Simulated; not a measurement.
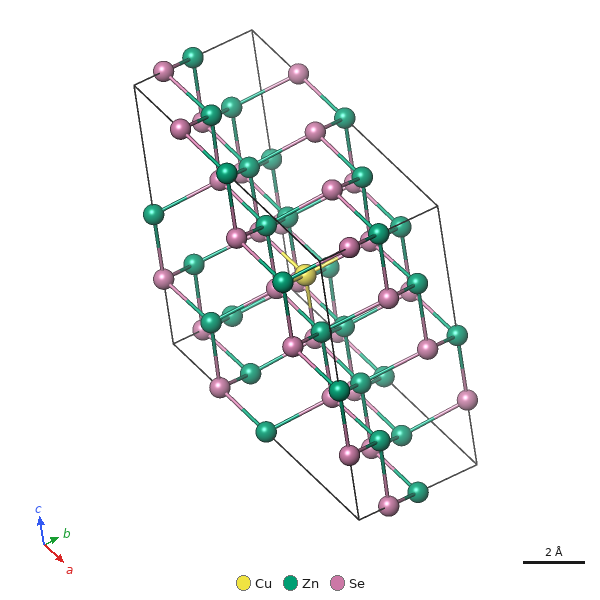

A ball-and-stick picture of a crystal structure, seen slightly off an axis. One supercell is framed, with atoms on its boundary repeated. The host is ZnSe, in a cell of 32 sites, and the cell carries a charge of -1.

### Where does the cell differ from the host, and how?

Copper on a zinc site (a substitutional impurity). It is bonded to four Se in a tetrahedral arrangement at about 2.4 Å.

Method used: DFT PBE, scalar-relativistic, plane waves, PAW. It ran with an energy cutoff of 420 eV, a 2×2×2 k-point grid, Gaussian smearing of 0.01 eV, collinear spins.

### Does the cell have a net magnetic moment?

No net moment.

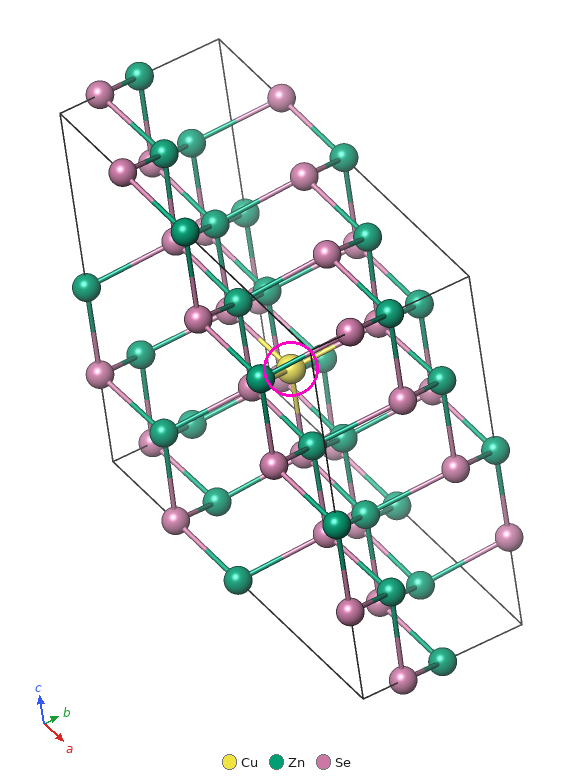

The same cell with a ring at the defect's site.

The atoms were relaxed in the host's cell with DFT PBE, scalar-relativistic, plane waves, PAW.

Time and hardware: the PBE relaxation behind this (32 atoms in its input) needed 95 s (wall time) on 4 threads of Intel Xeon Platinum 8488C (Sapphire Rapids), with a peak memory of 4 GiB. The machine was shared, so the time is rough. The program was a development build.
